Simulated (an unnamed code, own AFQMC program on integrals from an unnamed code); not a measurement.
# GeNH₃ (triplet): AFQMC on the coupled-cluster ladder at distance Ge1–N2 = 2.598 Å, cc-pVDZ, part 2 of 2

unnamed code, Gaussian basis, and an in-house AFQMC program on its integrals; all values are calculated; cc-pVDZ, frozen cores. The steps go on from the part before.

### Step 10. Phaseless AFQMC, single-determinant trial on UHF

It reads the integrals that the CCSD(T) run on this determinant wrote.

Launch:

```console
$ afqmc ham --method phaseless --trial hf --walkers 120 --populations 1 --least-time 40 --time-step 0.005 --steps-per-block 20 --equilibration-blocks 160 --max-blocks 600 --target-error 0.00252 --factor-cut 1e-05 --start spin_pure --seed 796 --taylor-order 6
```

The program printed:

```text
orbitals 41  electrons 7 5  factors 316 of 591
reference energy -2131.42678988 Eh
CCSD correlation -0.22481856 Eh in 16 cycles, weight of the determinant in the CISD state 0.8209
energy of the start -2131.439785 Eh
 block  time / (1/Eh)  mean weight  energy / Eh
     1     0.100  1.0013  -2131.484681
     2     0.200  1.0009  -2131.523341
     3     0.300  1.0011  -2131.552046
     4     0.400  1.0006  -2131.575522
     5     0.500  1.0022  -2131.594661
     6     0.600  1.0009  -2131.603694
     7     0.700  1.0002  -2131.604868
     8     0.800  1.0009  -2131.611315
     9     0.900  1.0024  -2131.625004
    10     1.000  1.0014  -2131.630996
    15     1.500  1.0023  -2131.636906
    29     2.900  1.0008  -2131.664861
    43     4.300  0.9991  -2131.668153
    57     5.700  0.9986  -2131.651564
    71     7.100  0.9996  -2131.652934
    85     8.500  1.0033  -2131.663627
    99     9.900  0.9987  -2131.655737
   113    11.300  1.0008  -2131.660817
   127    12.700  0.9991  -2131.652207
   141    14.100  1.0009  -2131.684759
   155    15.500  1.0010  -2131.688751
   169    16.900  1.0014  -2131.658767
   183    18.300  0.9997  -2131.658721
   197    19.700  0.9992  -2131.681336
   211    21.100  1.0002  -2131.672378
   225    22.500  0.9997  -2131.651834
   239    23.900  0.9989  -2131.637669
   253    25.300  0.9993  -2131.658041
   267    26.700  1.0019  -2131.644222
   281    28.100  1.0033  -2131.685120
   295    29.500  0.9952  -2131.695972
   309    30.900  1.0014  -2131.683532
   323    32.300  0.9999  -2131.674818
   337    33.700  1.0015  -2131.681696
   351    35.100  0.9976  -2131.665372
   365    36.500  0.9998  -2131.661801
   379    37.900  1.0005  -2131.667086
   393    39.300  1.0016  -2131.650027
   407    40.700  1.0007  -2131.657216
   421    42.100  1.0019  -2131.643388
   435    43.500  1.0019  -2131.655634
   449    44.900  0.9993  -2131.672224
   463    46.300  0.9993  -2131.665198
   477    47.700  0.9990  -2131.659673
   491    49.100  0.9992  -2131.657321
   505    50.500  0.9979  -2131.645753
   519    51.900  1.0003  -2131.632370
   533    53.300  1.0004  -2131.643383
   547    54.700  0.9985  -2131.653117
blocks merged  error / Eh  count
     1  0.000785  400
     2  0.001053  200
     4  0.001397  100
     8  0.001850  50
    16  0.002343  25
    32  0.002921  12
energy -2131.662184 +/- 0.002343 Eh
```

Hardware: 1 thread of Arm Neoverse V2, shared host.

Energy -58005.4830 ± 0.0638 eV. The run doesn't count as converged. Caveats: constraint bias not in the error; error not settled; halves of the run differ. The error still grows with block length (0.0503 to 0.0795 eV), so the bar may be too small.

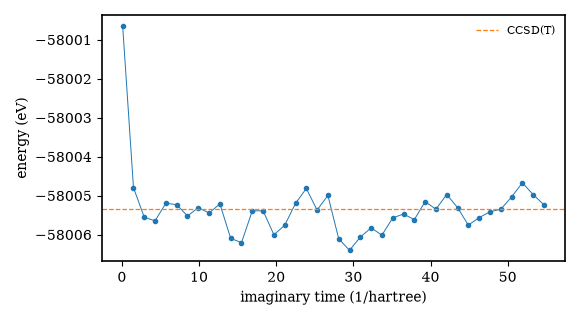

Block energies along the walk.

### Step 11. CCSD(T) on ROHF

Contents of in.yaml:

```yaml
crystal:
  periodic: [false, false, false]
  atoms:
    - {symbol: Ge, position_ang: [-0.389572, -0.002962, 0.001219]}
    - {symbol: N, position_ang: [2.208340, 0.016792, -0.006909]}
    - {symbol: H, position_ang: [-0.881859, 1.452665, 0.004275]}
    - {symbol: H, position_ang: [-0.861258, -0.737577, 1.265759]}
    - {symbol: H, position_ang: [-0.869186, -0.734952, -1.261860]}
basis:
  gaussian: {orbitals: cc-pVDZ}
magnetization: {spin_polarized: false, initial_magnetization: 2}
correlation: {method: ccsd_t, electrons: outside_noble_gas, hamiltonian_folder: ham}
```

Launch:

```console
$ dft run in.yaml --threads 1 --pin off --events-out ev --progress --plain --max-ram 1382MiB
```

The program printed:

```text
Functional definition: HF
  name "HF"
  cite "Fock, Z. Phys. 61, 126 (1930) doi:10.1007/BF01340294"
  parent pbe
  exchange = exact_x
  correlation = 0
591 factors; integrals over basis functions are off by at most 9.5e-4 eV
mean field evaluation 1: about -57996.9088 eV, gradient 1.2e1 eV
mean field evaluation 2: about -57996.9221 eV, gradient 1.2e1 eV
mean field evaluation 4: about -57997.8813 eV, gradient 1.8e0 eV
mean field evaluation 8: about -57997.9062 eV, gradient 1.7e-1 eV
mean field evaluation 16: about -57997.7799 eV, gradient 3.8e0 eV
mean field evaluation 32: about -57995.8654 eV, gradient 1.7e-1 eV
mean field evaluation 64: about -57994.3105 eV, gradient 4.2e-2 eV
mean field evaluation 96: about -57995.5351 eV, gradient 8.6e0 eV
mean field -57997.90653413 eV, -2131.3837527364 hartree, gradient 6.7e-6 eV, S^2 2.000000; 1 other end points of the search recorded, 0 dependent functions left out
mean field evaluation 128: about -57997.1890 eV, gradient 1.0e1 eV
mean field evaluation 160: about -57998.1195 eV, gradient 4.1e0 eV
mean field evaluation 192: about -57997.9277 eV, gradient 6.0e-1 eV
determinant -57997.90653413 eV, -2131.3837527364 hartree, with singles and doubles -58005.14199962 eV, -2131.6496511887 hartree
determinant -57995.86637006 eV, -2131.3087780895 hartree, with singles and doubles -58002.48028892 eV, -2131.5518351245 hartree
determinant -57997.74752806 eV, -2131.3779093708 hartree, with singles and doubles -58005.13820275 eV, -2131.6495116562 hartree
determinant -57997.74752806 eV, -2131.3779093708 hartree, with singles and doubles -58005.14217458 eV, -2131.6496576182 hartree
determinant -57997.90653413 eV, -2131.3837527364 hartree, with singles and doubles -58005.14513762 eV, -2131.6497665079 hartree
unrestricted determinant -57999.07763448 eV, -2131.4267898803 hartree, S^2 2.6775
15 core orbitals not correlated: weight in the atoms' cores, before any rotation towards them, 1.000 or more for the frozen orbitals, at most 0.000 for the correlated occupied ones
reference -57997.90653413 eV, -2131.3837527364 hartree; 7, 5 occupied and 34, 36 virtual orbitals, 591 factors
second order -5.69979182 eV of doubles, -0.11920605 eV of singles
cycle   1  -7.23860650 eV  change   -3.0e-6 eV  update   2.4e-6
perturbative correction -0.23288031 eV, -0.0085581935 hartree
Total energy: -58005.37802094 eV, -2131.6583248121 hartree
```

Wall time 7 s (1 thread of Arm Neoverse V2, shared host).

From the report: correlation -7.4715 eV; T1 0.052; largest double amplitude 0.19.

This run also writes the integrals to the folder ham.

### Step 12. Phaseless AFQMC, single-determinant trial on ROHF

It reads the integrals that the CCSD(T) run on this determinant wrote.

Launch:

```console
$ afqmc ham --method phaseless --trial hf --walkers 120 --populations 1 --least-time 40 --time-step 0.005 --steps-per-block 20 --equilibration-blocks 160 --max-blocks 600 --target-error 0.00252 --factor-cut 1e-05 --start spin_pure --seed 796 --taylor-order 6
```

The program printed:

```text
orbitals 41  electrons 7 5  factors 316 of 591
reference energy -2131.38375274 Eh
CCSD correlation -0.26601375 Eh in 14 cycles, weight of the determinant in the CISD state 0.8030
energy of the start -2131.383759 Eh
 block  time / (1/Eh)  mean weight  energy / Eh
     1     0.100  1.0014  -2131.432118
     2     0.200  1.0011  -2131.473890
     3     0.300  1.0013  -2131.503258
     4     0.400  1.0007  -2131.528284
     5     0.500  1.0024  -2131.548626
     6     0.600  1.0010  -2131.562972
     7     0.700  1.0003  -2131.563708
     8     0.800  1.0009  -2131.571964
     9     0.900  1.0027  -2131.588309
    10     1.000  1.0016  -2131.597764
    15     1.500  1.0024  -2131.615333
    29     2.900  1.0005  -2131.635565
    43     4.300  0.9993  -2131.646633
    57     5.700  0.9986  -2131.628915
    71     7.100  0.9995  -2131.633680
    85     8.500  1.0031  -2131.623885
    99     9.900  0.9988  -2131.630413
   113    11.300  1.0006  -2131.654817
   127    12.700  0.9990  -2131.653919
   141    14.100  1.0005  -2131.698760
   155    15.500  1.0001  -2131.682903
   169    16.900  1.0021  -2131.660168
   183    18.300  0.9994  -2131.632134
   197    19.700  1.0000  -2131.665522
   211    21.100  0.9999  -2131.654322
   225    22.500  1.0003  -2131.651110
   239    23.900  0.9975  -2131.624691
   253    25.300  0.9992  -2131.636418
   267    26.700  1.0008  -2131.626109
   281    28.100  1.0036  -2131.678486
   295    29.500  0.9995  -2131.663146
   309    30.900  1.0012  -2131.696315
   323    32.300  0.9987  -2131.650152
   337    33.700  1.0013  -2131.686940
   351    35.100  0.9982  -2131.642308
   365    36.500  1.0000  -2131.651612
   379    37.900  0.9997  -2131.649548
   393    39.300  1.0017  -2131.652553
   407    40.700  1.0005  -2131.665512
   421    42.100  1.0010  -2131.631676
   435    43.500  1.0006  -2131.622015
   449    44.900  0.9994  -2131.632860
   463    46.300  1.0000  -2131.647832
   477    47.700  0.9987  -2131.648767
   491    49.100  0.9994  -2131.651752
   505    50.500  0.9990  -2131.703584
   519    51.900  0.9987  -2131.628868
   533    53.300  1.0008  -2131.636621
   547    54.700  0.9986  -2131.659434
blocks merged  error / Eh  count
     1  0.000958  400
     2  0.001267  200
     4  0.001660  100
     8  0.002067  50
    16  0.002148  25
    32  0.002428  12
energy -2131.653658 +/- 0.002148 Eh
```

Energy -58005.2510 ± 0.0585 eV. Caveats: constraint bias not in the error.

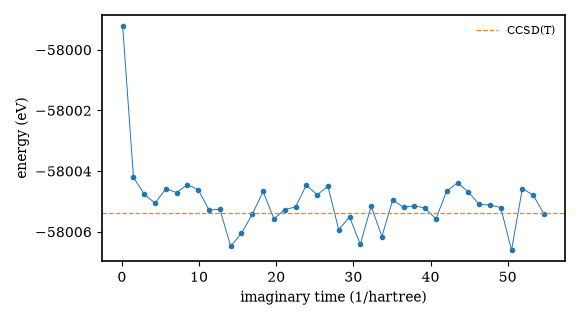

Block energies along the walk.

### Step 13. All levels side by side

On the UHF determinant, counted from CCSD(T) (a yardstick, not exact):

```csv
level,energy (eV),from CCSD(T) (meV),statistical error (meV)
HF,-57999.0776,+6278.0,
MP2,-58003.8085,+1547.0,
CCSD,-58005.1953,+160.3,
CCSD(T),-58005.3556,0.0,
"Phaseless AFQMC, CISD trial, step 0.005, 60 walkers",-58005.4712,-115.6,12.8
```

On the ROHF determinant, counted from CCSD(T) (a yardstick, not exact):

| level | energy (eV) | from CCSD(T) (meV) | statistical error (meV) |
| --- | --- | --- | --- |
| HF | -57997.9065 | +7471.5 |  |
| MP2 | -58003.7255 | +1652.5 |  |
| CCSD | -58005.1451 | +232.9 |  |
| CCSD(T) | -58005.3780 | 0.0 |  |
| Phaseless AFQMC, single-determinant trial, step 0.005, 120 walkers | -58005.2510 | +127.0 | 58.5 |

The functionals' totals stand on their own zeros and serve differences with other points: PBE -58040.664 eV; r2SCAN -58050.207 eV; PBE0 -58042.298 eV; B3LYP -58052.620 eV; wB97M-V -58047.140 eV; B2PLYP -58038.239 eV.

### Step 14. What came out

The summary covers parts 1 to 2.

| quantity | value |
| --- | --- |
| Phaseless AFQMC, CISD trial on UHF from CCSD(T) | -115.6 ± 12.8 meV |
| Phaseless AFQMC, single-determinant trial on ROHF from CCSD(T) | +127.0 ± 58.5 meV |

**Reading.** On UHF the phaseless walk with the CISD trial lies -115.6 meV from CCSD(T), 9 times its error bar. Error bars are statistical and leave out the constraint, the time step and what remains of the start.
